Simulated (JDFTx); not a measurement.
TiPd: geometry relaxation (part 1 of 2)

TiPd (Pm-3m, 2 atoms in the cell), computed with Kohn-Sham DFT of a periodic cell, r2SCAN, SG15-PBE-1.2, no spin polarisation (JDFTx 1.7.0 (patched build)).

The structure derives from an entry of the Crystallography Open Database.

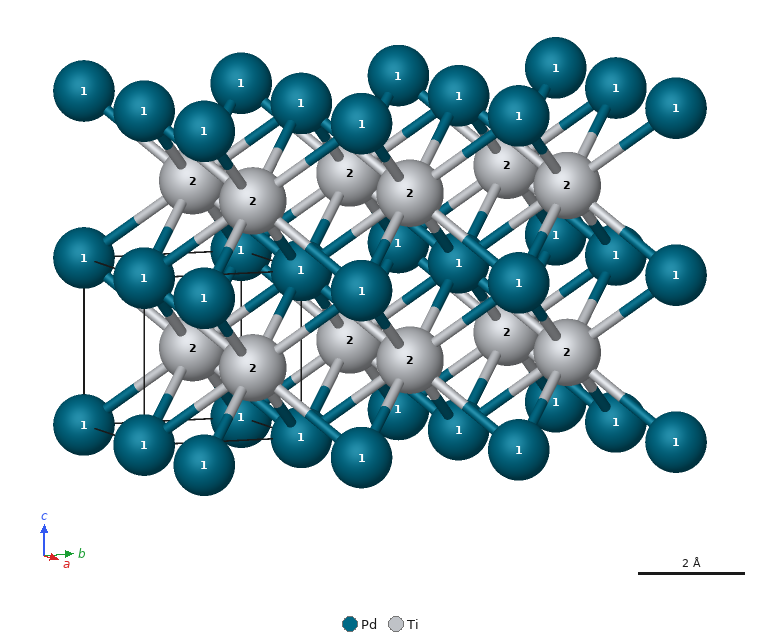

*The structure as given in the input (ball-and-stick view of the cell of the calculation, repeated 2 × 3 × 2, seen slightly off an axis; atoms are numbered from 1 in the order of the input). An atom can appear more than once, as a periodic image.*

The input:
```
include TiPd.lattice
coords-type Lattice
include TiPd.ionpos

ion-species pseudo/Pd.upf
ion-species pseudo/Ti.upf
elec-cutoff 40 320
elec-ex-corr mgga-x-r2scan mgga-c-r2scan
kpoint-folding 3 3 3
elec-smearing Fermi 0.0018374661
elec-n-bands 22
electronic-SCF nIterations 100 energyDiffThreshold 1e-09
electronic-minimize nIterations 30 energyDiffThreshold 1e-7
forces-output-coords Cartesian
lattice-minimize nIterations 40 energyDiffThreshold 1e-6

dump-name run.$VAR
dump End Ecomponents EigStats BandEigs Kpoints Forces Stress ElecDensity KEdensity
```

File TiPd.lattice:
```
lattice \
    6.0093290763     0.0000000000     0.0000000000 \
    0.0000000000     6.0093290763     0.0000000000 \
    0.0000000000     0.0000000000     6.0093290763
```

File TiPd.ionpos:
```
ion Pd     0.0000000000     0.0000000000     0.0000000000 1
ion Ti     0.5000000000     0.5000000000     0.5000000000 1
```

Hardware: 1 thread of Intel Xeon (Granite Rapids), 64 GiB of memory available, shared host.

Run as:
```bash
jdftx -c 1 -i TiPd.in -o TiPd.out
```

Output:
```
*************** JDFTx 1.7.0 (patched build) ***************

Input parsed successfully to the following command list (including defaults):
[... the input with its defaults ...]

---------- Setting up symmetries ----------

Found 48 point-group symmetries of the bravais lattice
Found 48 space-group symmetries with basis
Applied RMS atom displacement 0 bohrs to make symmetries exact.

---------- Initializing the Grid ----------
R =
[      6.00933            0            0  ]
[            0      6.00933            0  ]
[            0            0      6.00933  ]
unit cell volume = 217.009
G =
[    1.04557          0          0  ]
[          0    1.04557          0  ]
[          0          0    1.04557  ]
Minimum fftbox size, Smin = [  52  52  52  ]
Chosen fftbox size, S = [  54  54  54  ]

---------- Initializing tighter grid for wavefunction operations ----------
R =
[      6.00933            0            0  ]
[            0      6.00933            0  ]
[            0            0      6.00933  ]
unit cell volume = 217.009
G =
[    1.04557          0          0  ]
[          0    1.04557          0  ]
[          0          0    1.04557  ]
Minimum fftbox size, Smin = [  36  36  36  ]
Chosen fftbox size, S = [  36  36  36  ]

---------- Exchange Correlation functional ----------
Initialized LibXC exchange functional 'Re-regularized SCAN exchange by Furness et al'
Initialized LibXC correlation functional 'Re-regularized SCAN correlation by Furness et al'

---------- Setting up pseudopotentials ----------
Width of ionic core gaussian charges (only for fluid interactions / plotting) set to 0

Reading pseudopotential file 'pseudo/Pd.upf':
  'Pd' pseudopotential, 'PBE' functional
  Generated using ONCVPSP code by D. R. Hamann
  18 valence electrons, 0 orbitals, 6 projectors, 602 radial grid points, with lMax = 2
  Core radius for overlap checks: 2.03 bohrs.

Reading pseudopotential file 'pseudo/Ti.upf':
  'Ti' pseudopotential, 'PBE' functional
  Generated using ONCVPSP code by D. R. Hamann
  12 valence electrons, 0 orbitals, 6 projectors, 602 radial grid points, with lMax = 2
  Core radius for overlap checks: 2.07 bohrs.

Initialized 2 species with 2 total atoms.

Folded 1 k-points by 3x3x3 to 27 k-points.

---------- Setting up k-points, bands, fillings ----------
Reduced to 4 k-points under symmetry.
Computing the number of bands and number of electrons
Calculating initial fillings.
nElectrons:  30.000000   nBands: 22   nStates: 4

----- Setting up reduced wavefunction bases (one per k-point) -----
average nbasis = 2620.407 , ideal nbasis = 2622.177

---------- Setting up ewald sum ----------
Optimum gaussian width for ewald sums = 2.135819 bohr.
Real space sum over 1331 unit cells with max indices [  5  5  5  ]
Reciprocal space sum over 2197 terms with max indices [  6  6  6  ]

---------- Allocating electronic variables ----------
Initializing wave functions:  (No orbitals for LCAO)  bandwidth-limited random numbers

--------- Lattice Minimization ---------

Setting the auxilliary hamiltonian equal to the subspace hamiltonian.

-------- Electronic minimization -----------
Will mix electronic and kinetic density at each iteration.
	FillingsUpdate:  mu: +1.556371958  nElectrons: 30.000000
	FillingsUpdate:  mu: +0.189439011  nElectrons: 30.000000
SCF: Cycle:  0   F: -176.017562760415672   dF: -5.438e+01   |Residual|: 1.481e+01   |deigs|: 2.677e+00
	FillingsUpdate:  mu: +0.109262849  nElectrons: 30.000000
SCF: Cycle:  1   F: -175.466614091626099   dF: +5.509e-01   |Residual|: 1.546e+01   |deigs|: 8.790e-01
	FillingsUpdate:  mu: -0.059660750  nElectrons: 30.000000
SCF: Cycle:  2   F: -171.713226362718501   dF: +3.753e+00   |Residual|: 2.062e+01   |deigs|: 2.765e-01
	FillingsUpdate:  mu: +0.623572077  nElectrons: 30.000000
SCF: Cycle:  3   F: -91.291378271737727   dF: +8.042e+01   |Residual|: 2.104e+01   |deigs|: 3.626e+00
	FillingsUpdate:  mu: +1.039954720  nElectrons: 30.000000
SCF: Cycle:  4   F: -170.399994498307876   dF: -7.911e+01   |Residual|: 1.315e+01   |deigs|: 5.196e+00
	FillingsUpdate:  mu: +0.803707862  nElectrons: 30.000000
SCF: Cycle:  5   F: -180.442784900264911   dF: -1.004e+01   |Residual|: 7.135e+00   |deigs|: 4.435e-01
	FillingsUpdate:  mu: +0.695107220  nElectrons: 30.000000
SCF: Cycle:  6   F: -184.123869114677859   dF: -3.681e+00   |Residual|: 2.516e+00   |deigs|: 1.716e-01
	FillingsUpdate:  mu: +0.720273724  nElectrons: 30.000000
SCF: Cycle:  7   F: -183.550333932997859   dF: +5.735e-01   |Residual|: 3.813e+00   |deigs|: 8.350e-02
	FillingsUpdate:  mu: +0.688567373  nElectrons: 30.000000
SCF: Cycle:  8   F: -182.730270718659938   dF: +8.201e-01   |Residual|: 3.619e+00   |deigs|: 4.590e-02
	FillingsUpdate:  mu: +0.682576111  nElectrons: 30.000000
SCF: Cycle:  9   F: -184.000241784195566   dF: -1.270e+00   |Residual|: 2.104e+00   |deigs|: 3.235e-02
	FillingsUpdate:  mu: +0.638239524  nElectrons: 30.000000
SCF: Cycle: 10   F: -184.148210580558924   dF: -1.480e-01   |Residual|: 1.695e+00   |deigs|: 1.275e-01
	FillingsUpdate:  mu: +0.636817004  nElectrons: 30.000000
SCF: Cycle: 11   F: -184.251827087627419   dF: -1.036e-01   |Residual|: 1.426e+00   |deigs|: 1.909e-02
	FillingsUpdate:  mu: +0.645934839  nElectrons: 30.000000
SCF: Cycle: 12   F: -184.416270169773071   dF: -1.644e-01   |Residual|: 5.191e-01   |deigs|: 5.100e-02
	FillingsUpdate:  mu: +0.639622786  nElectrons: 30.000000
SCF: Cycle: 13   F: -184.338064146536965   dF: +7.821e-02   |Residual|: 9.497e-01   |deigs|: 3.672e-02
	FillingsUpdate:  mu: +0.657102552  nElectrons: 30.000000
SCF: Cycle: 14   F: -184.095304882453917   dF: +2.428e-01   |Residual|: 1.705e+00   |deigs|: 7.483e-02
	FillingsUpdate:  mu: +0.634917738  nElectrons: 30.000000
SCF: Cycle: 15   F: -184.429376555441536   dF: -3.341e-01   |Residual|: 1.263e-01   |deigs|: 5.235e-02
	FillingsUpdate:  mu: +0.635234250  nElectrons: 30.000000
SCF: Cycle: 16   F: -184.429351436813192   dF: +2.512e-05   |Residual|: 1.189e-01   |deigs|: 2.110e-03
	FillingsUpdate:  mu: +0.636812118  nElectrons: 30.000000
SCF: Cycle: 17   F: -184.429446399867089   dF: -9.496e-05   |Residual|: 7.955e-02   |deigs|: 1.828e-03
	FillingsUpdate:  mu: +0.637025977  nElectrons: 30.000000
SCF: Cycle: 18   F: -184.429459957928543   dF: -1.356e-05   |Residual|: 6.498e-02   |deigs|: 1.629e-04
	FillingsUpdate:  mu: +0.636754790  nElectrons: 30.000000
SCF: Cycle: 19   F: -184.429448666046028   dF: +1.129e-05   |Residual|: 4.986e-02   |deigs|: 5.235e-04
	FillingsUpdate:  mu: +0.637356788  nElectrons: 30.000000
SCF: Cycle: 20   F: -184.429578280187457   dF: -1.296e-04   |Residual|: 1.139e-02   |deigs|: 9.881e-04
	FillingsUpdate:  mu: +0.637415506  nElectrons: 30.000000
SCF: Cycle: 21   F: -184.429586289965670   dF: -8.010e-06   |Residual|: 3.103e-03   |deigs|: 1.876e-04
	FillingsUpdate:  mu: +0.637421046  nElectrons: 30.000000
SCF: Cycle: 22   F: -184.429587077424742   dF: -7.875e-07   |Residual|: 1.544e-03   |deigs|: 9.014e-05
	FillingsUpdate:  mu: +0.637444309  nElectrons: 30.000000
SCF: Cycle: 23   F: -184.429587167097935   dF: -8.967e-08   |Residual|: 8.577e-04   |deigs|: 4.028e-05
	FillingsUpdate:  mu: +0.637443028  nElectrons: 30.000000
SCF: Cycle: 24   F: -184.429587224305465   dF: -5.721e-08   |Residual|: 6.508e-04   |deigs|: 1.199e-05
	FillingsUpdate:  mu: +0.637436063  nElectrons: 30.000000
SCF: Cycle: 25   F: -184.429587257217293   dF: -3.291e-08   |Residual|: 2.979e-04   |deigs|: 2.998e-05
	FillingsUpdate:  mu: +0.637441633  nElectrons: 30.000000
SCF: Cycle: 26   F: -184.429587265769442   dF: -8.552e-09   |Residual|: 4.632e-05   |deigs|: 1.134e-05
	FillingsUpdate:  mu: +0.637440955  nElectrons: 30.000000
SCF: Cycle: 27   F: -184.429587266244283   dF: -4.748e-10   |Residual|: 7.422e-05   |deigs|: 1.260e-06
	FillingsUpdate:  mu: +0.637440028  nElectrons: 30.000000
SCF: Cycle: 28   F: -184.429587266809364   dF: -5.651e-10   |Residual|: 4.729e-05   |deigs|: 1.724e-06
SCF: Converged (|Delta E|<1.000000e-09 for 2 iters).

Setting wave functions to eigenvectors of Hamiltonian
# Lattice vectors:
R =
[      6.00933            0            0  ]
[            0      6.00933            0  ]
[            0            0      6.00933  ]
unit cell volume = 217.009

# Strain tensor in Cartesian coordinates:
[            0            0            0  ]
[            0            0            0  ]
[            0            0            0  ]

# Stress tensor in Cartesian coordinates [Eh/a0^3]:
[  0.000207912            0            0  ]
[            0  0.000207912            0  ]
[            0            0  0.000207912  ]

# Ionic positions in lattice coordinates:
ion Pd   0.000000000000000   0.000000000000000   0.000000000000000 1
ion Ti   0.500000000000000   0.500000000000000   0.500000000000000 1

# Forces in Cartesian coordinates:
force Pd  -0.000000000000000  -0.000000000000000   0.000000000000000 1
force Ti  -0.000000000000000  -0.000000000000000  -0.000000000000000 1

# Energy components:
   Eewald =     -139.3076946020659648
       EH =       39.2439977820372192
     Eloc =     -126.5380814579159647
      Enl =       -2.6469096302336221
      Exc =      -19.5776210044358443
       KE =       64.3981728320208049
-------------------------------------
     Etot =     -184.4281360805933900
       TS =        0.0014511862159746
-------------------------------------
        F =     -184.4295872668093637

LatticeMinimize: Iter:   0  F: -184.429587266809364  |grad|_K:  1.300e-02

-------- Electronic minimization -----------
Will mix electronic and kinetic density at each iteration.
	FillingsUpdate:  mu: +0.637440028  nElectrons: 30.000000
	FillingsUpdate:  mu: +0.642450061  nElectrons: 30.000000
SCF: Cycle:  0   F: -184.428930626502762   dF: +4.548e-04   |Residual|: 1.287e-01   |deigs|: 1.786e-05
	FillingsUpdate:  mu: +0.640848183  nElectrons: 30.000000
SCF: Cycle:  1   F: -184.429288217211223   dF: -3.576e-04   |Residual|: 5.458e-02   |deigs|: 5.592e-03
	FillingsUpdate:  mu: +0.640313947  nElectrons: 30.000000
SCF: Cycle:  2   F: -184.429693519758075   dF: -4.053e-04   |Residual|: 2.643e-02   |deigs|: 2.898e-03
	FillingsUpdate:  mu: +0.640316159  nElectrons: 30.000000
SCF: Cycle:  3   F: -184.429747274682938   dF: -5.375e-05   |Residual|: 5.712e-03   |deigs|: 6.942e-04
	FillingsUpdate:  mu: +0.640381469  nElectrons: 30.000000
SCF: Cycle:  4   F: -184.429748445343222   dF: -1.171e-06   |Residual|: 1.794e-03   |deigs|: 9.382e-05
	FillingsUpdate:  mu: +0.640388132  nElectrons: 30.000000
SCF: Cycle:  5   F: -184.429748631645452   dF: -1.863e-07   |Residual|: 1.113e-03   |deigs|: 1.525e-05
	FillingsUpdate:  mu: +0.640411471  nElectrons: 30.000000
SCF: Cycle:  6   F: -184.429748656569984   dF: -2.492e-08   |Residual|: 1.037e-03   |deigs|: 3.959e-05
	FillingsUpdate:  mu: +0.640406216  nElectrons: 30.000000
SCF: Cycle:  7   F: -184.429748711562269   dF: -5.499e-08   |Residual|: 2.815e-04   |deigs|: 2.072e-05
	FillingsUpdate:  mu: +0.640393670  nElectrons: 30.000000
SCF: Cycle:  8   F: -184.429748714696473   dF: -3.134e-09   |Residual|: 1.699e-04   |deigs|: 1.838e-05
	FillingsUpdate:  mu: +0.640395672  nElectrons: 30.000000
SCF: Cycle:  9   F: -184.429748715574789   dF: -8.783e-10   |Residual|: 7.164e-05   |deigs|: 3.777e-06
	FillingsUpdate:  mu: +0.640396307  nElectrons: 30.000000
SCF: Cycle: 10   F: -184.429748715739549   dF: -1.648e-10   |Residual|: 4.874e-05   |deigs|: 1.030e-06
SCF: Converged (|Delta E|<1.000000e-09 for 2 iters).

Setting wave functions to eigenvectors of Hamiltonian
LatticeMinimize: 	Wolfe criterion not satisfied: alpha: 1  (E-E0)/|gdotd0|: -0.95466  gdotd/gdotd0: 0.909601 (taking cubic step)
```
